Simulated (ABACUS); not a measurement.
**LiCl: band-structure run**

The run: band-structure run of LiCl (2 atoms in the cell). Method and program: Kohn-Sham DFT of a periodic cell, rPW86PBE, SG15 ONCV 1.2 PBE, no spin polarisation (ABACUS 3.10.1).

The structure derives from an entry of the Crystallography Open Database. It belongs to a series of runs on one base structure; here: bands on the converged density.

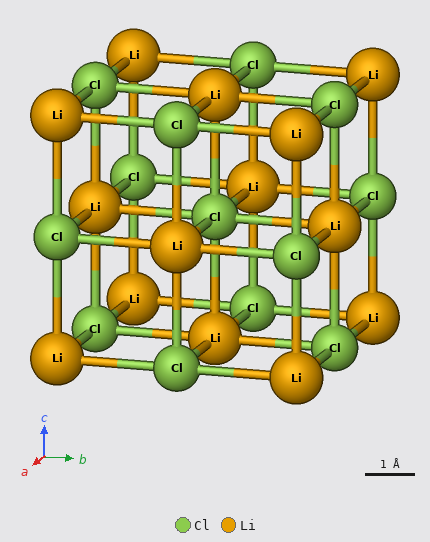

Fig. 1: The structure (ball-and-stick view of the cell 4 times as large as that of the calculation, set on its symmetry axes, seen slightly off an axis).

### Results in brief

- outcome: converged
- space group (tolerance 0.01 Å): Fm-3m (225)
- electrons treated: 10
- Fermi energy of the self-consistent step: 4.325 eV
- gap on the band path: 6.39 eV
- hardware: 4 threads of AMD EPYC (Zen 4), 16 GiB of memory available, shared host
- wall time: 5.7 s (CPU time 22 s)
- peak memory: 0.36 GiB

### The input
```
INPUT_PARAMETERS
suffix              LiCl
calculation         nscf
basis_type          pw
pseudo_dir          ./
symmetry            -1
dft_functional      GGA_X_RPW86+GGA_C_PBE
ecutwfc             74.0
pseudo_rcut         10
nspin               1
nbands              15
ks_solver           dav
smearing_method     fd
smearing_sigma      0.00367493
scf_thr             1e-08
scf_nmax            100
mixing_type         broyden
mixing_beta         0.7
init_chg            file
pw_diag_thr         1e-07
out_band            1
kpar                4
```

### File STRU
```
ATOMIC_SPECIES
Cl 35.4500 Cl_ONCV_PBE-1.2.upf
Li 6.9400 Li_ONCV_PBE-1.2.upf

LATTICE_CONSTANT
1.8897261246

LATTICE_VECTORS
0.0000000000 2.5647700000 2.5647700000
2.5647700000 0.0000000000 2.5647700000
2.5647700000 2.5647700000 0.0000000000

ATOMIC_POSITIONS
Direct

Cl
0.0
1
0.5000000000 0.5000000000 0.5000000000 1 1 1

Li
0.0
1
0.0000000000 0.0000000000 0.0000000000 1 1 1
```

### File KPT
```
K_POINTS
12
Line
0.00000000 0.00000000 0.00000000 10 // G
0.50000000 0.00000000 0.50000000 10 // X
0.50000000 0.25000000 0.75000000 10 // W
0.37500000 0.37500000 0.75000000 10 // K
0.00000000 0.00000000 0.00000000 10 // G
0.50000000 0.50000000 0.50000000 10 // L
0.62500000 0.25000000 0.62500000 10 // U
0.50000000 0.25000000 0.75000000 10 // W
0.50000000 0.50000000 0.50000000 10 // L
0.37500000 0.37500000 0.75000000 1 // K
0.62500000 0.25000000 0.62500000 10 // U
0.50000000 0.00000000 0.50000000 1 // X
```

Command:
```bash
OMP_NUM_THREADS=1 mpirun -np 4 abacus > log
```

### Log
```
ABACUS v3.10.1

               Atomic-orbital Based Ab-initio Computation at UStc

 ------------------------------------------------------------------------------------

 READING GENERAL INFORMATION
                           global_out_dir = OUT.LiCl/
                           global_in_card = INPUT
                               pseudo_dir = ./
                              orbital_dir =
                                    DSIZE = 4
                                    GSIZE = 1

 READING UNITCELL INFORMATION
                                    ntype = 2
                  lattice constant (Bohr) = 1.88973
              lattice constant (Angstrom) = 1

 READING ATOM TYPE 1
                               atom label = Cl
                      L=0, number of zeta = 1
                      L=1, number of zeta = 1
                      L=2, number of zeta = 1
             number of atom for this type = 1

 READING ATOM TYPE 2
                               atom label = Li
                      L=0, number of zeta = 1
                      L=1, number of zeta = 1
                      L=2, number of zeta = 1
             number of atom for this type = 1

                        TOTAL ATOM NUMBER = 2
DIRECT COORDINATES
    atom                   x                   y                   z     mag                  vx                  vy                  vz
taud_Cl1            0.5000000000        0.5000000000        0.5000000000  0.0000        0.0000000000        0.0000000000        0.0000000000
taud_Li1            0.0000000000        0.0000000000        0.0000000000  0.0000        0.0000000000        0.0000000000        0.0000000000

                          Volume (Bohr^3) = 227.705
                             Volume (A^3) = 33.7423

 Lattice vectors: (Cartesian coordinate: in unit of a_0)
                   +0            +2.56477            +2.56477
             +2.56477                  +0            +2.56477
             +2.56477            +2.56477                  +0
 Reciprocal vectors: (Cartesian coordinate: in unit of 2 pi/a_0)
            -0.194949           +0.194949           +0.194949
            +0.194949           -0.194949           +0.194949
            +0.194949           +0.194949           -0.194949
 The esolver type has been set to : ksdft_pw

                PAO radial cut off (Bohr) = 10

 Read in pseudopotential file is Cl_ONCV_PBE-1.2.upf
                     pseudopotential type = NC
          exchange-correlation functional = PBE
                 nonlocal core correction = 0
                        valence electrons = 7
                                     lmax = 1
                           number of zeta = 0
                     number of projectors = 4
                           L of projector = 0
                           L of projector = 0
                           L of projector = 1
                           L of projector = 1
 XC functional updated to : GGA_X_RPW86+GGA_C_PBE
          exchange-correlation functional = GGA_X_RPW86+GGA_C_PBE
                PAO radial cut off (Bohr) = 10

 Read in pseudopotential file is Li_ONCV_PBE-1.2.upf
                     pseudopotential type = NC
          exchange-correlation functional = PBE
                 nonlocal core correction = 0
                        valence electrons = 3
                                     lmax = 1
                           number of zeta = 0
                     number of projectors = 4
                           L of projector = 0
                           L of projector = 0
                           L of projector = 1
                           L of projector = 1
 XC functional updated to : GGA_X_RPW86+GGA_C_PBE
          exchange-correlation functional = GGA_X_RPW86+GGA_C_PBE
     initial pseudo atomic orbital number = 0

 SETUP THE ELECTRONS NUMBER
            electron number of element Cl = 7
      total electron number of element Cl = 7
            electron number of element Li = 3
      total electron number of element Li = 3
            AUTOSET number of electrons:  = 10
                           occupied bands = 5
                                   NBANDS = 15
                                   NLOCAL = 18

%%%%%%%%%%%%%%%%%%%%%%%%%%%%%%%%%%%%%%%%%%%%%%%%%%%%%%%%%%%%%%%%%%%%%%%%%%%%%%%%%%%%%%%%%%%%%%%%%%%%%%%%%%
 Warning: the number of valence electrons in pseudopotential > 1 for Li: [He] 2s1
 Pseudopotentials with additional electrons can yield (more) accurate outcomes, but may be less efficient.
 If you're confident that your chosen pseudopotential is appropriate, you can safely ignore this warning.
%%%%%%%%%%%%%%%%%%%%%%%%%%%%%%%%%%%%%%%%%%%%%%%%%%%%%%%%%%%%%%%%%%%%%%%%%%%%%%%%%%%%%%%%%%%%%%%%%%%%%%%%%%

 SETUP THE PLANE WAVE BASIS
 energy cutoff for charge/potential (unit:Ry) = 296
            fft grid for charge/potential = [ 40, 40, 40 ]
                        fft grid division = [ 1, 1, 1 ]
        big fft grid for charge/potential = [ 40, 40, 40 ]
                                     nbxx = 64000
                                     nrxx = 64000

 SETUP PLANE WAVES FOR CHARGE/POTENTIAL
                    number of plane waves = 19603
                         number of sticks = 955

 PARALLEL PW FOR CHARGE/POTENTIAL
     PROC   COLUMNS(POT)             PW
        1            955          19603
 --------------- sum -------------------
        1            955          19603
                            number of |g| = 237
                                  max |g| = 26.7557
                                  min |g| = 0

----------- Double Check Mixing Parameters Begin ------------
mixing_type: broyden
mixing_beta: 0.7
mixing_gg0: 1
mixing_gg0_min: 0.1
mixing_ndim: 8
----------- Double Check Mixing Parameters End ------------

 SETUP K-POINTS
                                    nspin = 1
                                   nkstot = 102
K-POINTS DIRECT COORDINATES
 KPOINTS    DIRECT_X    DIRECT_Y    DIRECT_Z  WEIGHT
       1  0.00000000  0.00000000  0.00000000  1.0000
       2  0.05000000  0.00000000  0.05000000  1.0000
       3  0.10000000  0.00000000  0.10000000  1.0000
       4  0.15000000  0.00000000  0.15000000  1.0000
       5  0.20000000  0.00000000  0.20000000  1.0000
       6  0.25000000  0.00000000  0.25000000  1.0000
       7  0.30000000  0.00000000  0.30000000  1.0000
       8  0.35000000  0.00000000  0.35000000  1.0000
       9  0.40000000  0.00000000  0.40000000  1.0000
      10  0.45000000  0.00000000  0.45000000  1.0000
      11  0.50000000  0.00000000  0.50000000  1.0000
      12  0.50000000  0.02500000  0.52500000  1.0000
      13  0.50000000  0.05000000  0.55000000  1.0000
      14  0.50000000  0.07500000  0.57500000  1.0000
      15  0.50000000  0.10000000  0.60000000  1.0000
      16  0.50000000  0.12500000  0.62500000  1.0000
      17  0.50000000  0.15000000  0.65000000  1.0000
      18  0.50000000  0.17500000  0.67500000  1.0000
      19  0.50000000  0.20000000  0.70000000  1.0000
      20  0.50000000  0.22500000  0.72500000  1.0000
      21  0.50000000  0.25000000  0.75000000  1.0000
      22  0.48750000  0.26250000  0.75000000  1.0000
      23  0.47500000  0.27500000  0.75000000  1.0000
      24  0.46250000  0.28750000  0.75000000  1.0000
      25  0.45000000  0.30000000  0.75000000  1.0000
      26  0.43750000  0.31250000  0.75000000  1.0000
      27  0.42500000  0.32500000  0.75000000  1.0000
      28  0.41250000  0.33750000  0.75000000  1.0000
      29  0.40000000  0.35000000  0.75000000  1.0000
      30  0.38750000  0.36250000  0.75000000  1.0000
[... 72 further k points ...]

           k-point number in this process = 26
       minimum distributed K point number = 25

[... K-POINTS CARTESIAN COORDINATES: 26 rows ...]

[... K-POINTS DIRECT COORDINATES: 26 rows ...]

 SETUP PLANE WAVES FOR WAVE FUNCTIONS
     energy cutoff for wavefunc (unit:Ry) = 74
              fft grid for wave functions = [ 40, 40, 40 ]
                    number of plane waves = 3119
                         number of sticks = 283

 PARALLEL PW FOR WAVE FUNCTIONS
     PROC   COLUMNS(POT)             PW
        1            283           3119
 --------------- sum -------------------
        1            283           3119

 SETUP NONLOCAL PSEUDOPOTENTIALS IN PLANE WAVE BASIS
 Cl non-local projectors:
 projector 1 L=0
 projector 2 L=0
 projector 3 L=1
 projector 4 L=1
 Li non-local projectors:
 projector 1 L=0
 projector 2 L=0
 projector 3 L=1
 projector 4 L=1
      TOTAL NUMBER OF NONLOCAL PROJECTORS = 16

 Init Non-Local PseudoPotential table :
 Init Non-Local-Pseudopotential done.

                                     npwx = 2468

 -------------------------------------------
 NONSELF-CONSISTENT
 -------------------------------------------
                                 init_chg = file
 try to read charge from file
 Read in the charge density: OUT.LiCl//LiCl-CHARGE-DENSITY.restart

 PW ALGORITHM --------------- ION=   1  ELEC=   1--------------------------------
 k(1/102) Iter steps (avg)=10 threshold=1e-07
 k(2/102) Iter steps (avg)=10 threshold=1e-07
 k(3/102) Iter steps (avg)=10 threshold=1e-07
 k(4/102) Iter steps (avg)=11 threshold=1e-07
 k(5/102) Iter steps (avg)=13 threshold=1e-07
 k(6/102) Iter steps (avg)=17 threshold=1e-07
 k(7/102) Iter steps (avg)=22 threshold=1e-07
 k(8/102) Iter steps (avg)=25 threshold=1e-07
 k(9/102) Iter steps (avg)=23 threshold=1e-07
 k(10/102) Iter steps (avg)=17 threshold=1e-07
 k(11/102) Iter steps (avg)=18 threshold=1e-07
 k(12/102) Iter steps (avg)=20 threshold=1e-07
 k(13/102) Iter steps (avg)=17 threshold=1e-07
 k(14/102) Iter steps (avg)=17 threshold=1e-07
 k(15/102) Iter steps (avg)=16 threshold=1e-07
 k(16/102) Iter steps (avg)=18 threshold=1e-07
 k(17/102) Iter steps (avg)=18 threshold=1e-07
 k(18/102) Iter steps (avg)=18 threshold=1e-07
 k(19/102) Iter steps (avg)=20 threshold=1e-07
 k(20/102) Iter steps (avg)=22 threshold=1e-07
 k(21/102) Iter steps (avg)=20 threshold=1e-07
 k(22/102) Iter steps (avg)=21 threshold=1e-07
 k(23/102) Iter steps (avg)=19 threshold=1e-07
 k(24/102) Iter steps (avg)=20 threshold=1e-07
 k(25/102) Iter steps (avg)=19 threshold=1e-07
 k(26/102) Iter steps (avg)=18 threshold=1e-07
[... levels at 26 k points of this process ...]

 Density error is 0.00000000000
                          Error Threshold = 1.00000000000e-07
----------------------------------------------------------
     Energy           Rydberg                 eV
----------------------------------------------------------
 E_KohnSham     -44.8747742100       -610.5526257201
 E_KS(sigma->0) -44.8747742100       -610.5526257201
 E_Harris       -44.8747742100       -610.5526257201
 E_band         -7.7540299997        -105.4989904591
 E_one_elec     -11.0247024748       -149.9987724124
 E_Hartree      7.6551472025         104.1536209828
 E_xc           -9.3503554605        -127.2181125886
 E_Ewald        -32.1548634772       -437.4893617019
 E_entropy(-TS) 0.0000000000         0.0000000000
 E_descf        0.0000000000         0.0000000000
 E_exx          0.0000000000         0.0000000000
 E_Fermi        0.3391672607         4.6146073200
----------------------------------------------------------

 charge density convergence is achieved
 final etot is -610.55262572 eV
 EFERMI = 4.6146073200 eV

 STATE ENERGY(eV) AND OCCUPATIONS    NSPIN == 1
 1/26 kpoint (Cartesian) = 0.0000 0.0000 0.0000 (2445 pws)
       1       -42.2384      0.0196078
       2       -11.7862      0.0196078
       3        1.54829      0.0196078
       4        1.54829      0.0196078
       5        1.54829      0.0196078
       6        7.93862    2.63274e-31
       7        13.6603    5.28353e-81
       8        13.6603    5.28353e-81
       9        13.6603    5.28353e-81
      10        16.1124        0.00000
      11        16.1124        0.00000
      12        16.1124        0.00000
      13        16.3614        0.00000
      14        16.3614        0.00000
      15        18.2355        0.00000

 2/26 kpoint (Cartesian) = 0.0000 0.019495 0.0000 (2433 pws)
       1       -42.2383      0.0196078
       2       -11.7696      0.0196078
       3        1.46768      0.0196078
       4        1.51764      0.0196078
       5        1.51764      0.0196078
       6        8.05750    2.44243e-32
       7        13.4567    3.09569e-79
       8        13.6586    5.45725e-81
       9        13.6586    5.45725e-81
      10        14.8796        0.00000
      11        16.2792        0.00000
      12        16.2792        0.00000
      13        16.4035        0.00000
      14        17.7310        0.00000
      15        18.5456        0.00000

 3/26 kpoint (Cartesian) = 0.0000 0.038990 0.0000 (2461 pws)
       1       -42.2381      0.0196078
       2       -11.7207      0.0196078
       3        1.24056      0.0196078
       4        1.43006      0.0196078
       5        1.43006      0.0196078
       6        8.39790    2.69867e-35
       7        12.9685    5.38961e-75
       8        13.6777    3.72975e-81
       9        13.6777    3.72975e-81
      10        13.6898    2.92600e-81
      11        16.5278        0.00000
      12        16.7465        0.00000
      13        16.7465        0.00000
      14        19.3232        0.00000
      15        19.3526        0.00000

 4/26 kpoint (Cartesian) = 0.0000 0.058485 0.0000 (2461 pws)
       1       -42.2377      0.0196078
       2       -11.6423      0.0196078
       3       0.902542      0.0196078
       4        1.29749      0.0196078
       5        1.29749      0.0196078
       6        8.91826    8.15365e-40
       7        12.3811    6.81130e-70
       8        12.6775    1.81463e-72
       9        13.7591    7.31846e-82
      10        13.7591    7.31846e-82
      11        16.7306        0.00000
      12        17.4470        0.00000
      13        17.4470        0.00000
      14        20.4686        0.00000
      15        20.9834        0.00000

 5/26 kpoint (Cartesian) = 0.0000 0.077980 0.0000 (2449 pws)
       1       -42.2372      0.0196078
       2       -11.5392      0.0196078
       3       0.495206      0.0196078
       4        1.13666      0.0196078
       5        1.13666      0.0196078
       6        9.55477    2.41379e-45
       7        11.8011    7.43162e-65
       8        11.8717    1.81011e-65
       9        13.9264    2.57531e-83
      10        13.9264    2.57531e-83
      11        17.0046        0.00000
      12        18.3081        0.00000
      13        18.3081        0.00000
      14        21.7827        0.00000
      15        22.6472        0.00000

 6/26 kpoint (Cartesian) = 0.0000 0.097475 0.0000 (2429 pws)
       1       -42.2367      0.0196078
       2       -11.4189      0.0196078
       3      0.0588020      0.0196078
       4       0.965734      0.0196078
       5       0.965734      0.0196078
       6        10.1427    1.88702e-50
       7        11.2774    2.63057e-60
       8        11.3946    2.52648e-61
       9        14.1823    1.54311e-85
      10        14.1823    1.54311e-85
      11        17.3374        0.00000
      12        19.2404        0.00000
      13        19.2404        0.00000
      14        23.2371        0.00000
      15        24.1980        0.00000

[... levels at 20 further k points ...]

 --------------------------------------------
 !FINAL_ETOT_IS -610.5526257200512 eV
 --------------------------------------------

 Output bands in file: OUT.LiCl/BANDS_1.dat
```
